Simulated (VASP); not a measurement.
# Density of states of BaZrO₃

BaZrO₃ (space group Pm3̄m, No. 221); a = 4.212 Å. Computed with PBE-D3(BJ) in VASP (7 × 7 × 7 k-points). The cell was relaxed with PBE-D3(BJ). Zero is the top of the valence band.

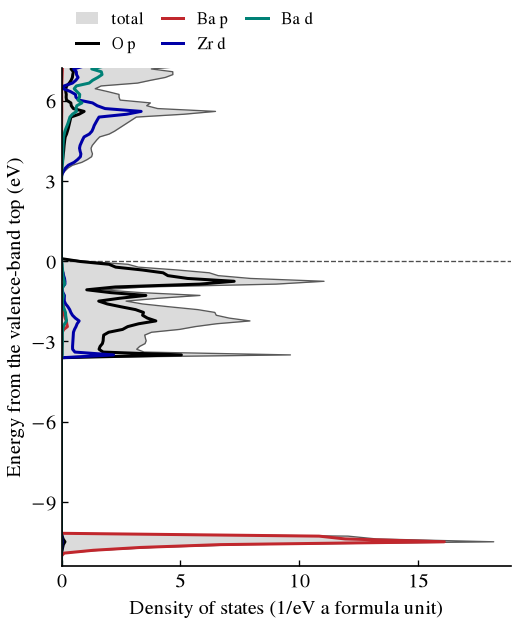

On the mesh of the run the filled and the empty states are 3.21 eV apart. A run along a band path gives 3.16 eV. The filled states reach without a break from zero down to about −3.5 eV and hold 18 electrons a formula unit; taken together they are mostly O p (about 60 %). The next group, from −10.9 to −10.3 eV, holds 6 electrons: mostly Ba p (about 90 %). The run's other 16 electrons a formula unit lie deeper. In the first eV above the gap the states are mostly Zr d (about 60 %). PBE as a rule gives too small a gap, so the measured one is probably larger. Shares are parts of the total, and like the curves by orbital they count only what lies inside spheres round the atoms.

Cost of the run (VASP, SCF and DOS, PBE+D3(BJ), BaZrO3, 5 atoms, k-mesh 7×7×7, cutoff 520 eV): 31 s of wall time on 4 MPI ranks of AMD EPYC 7R13 (Zen 3), shared host.
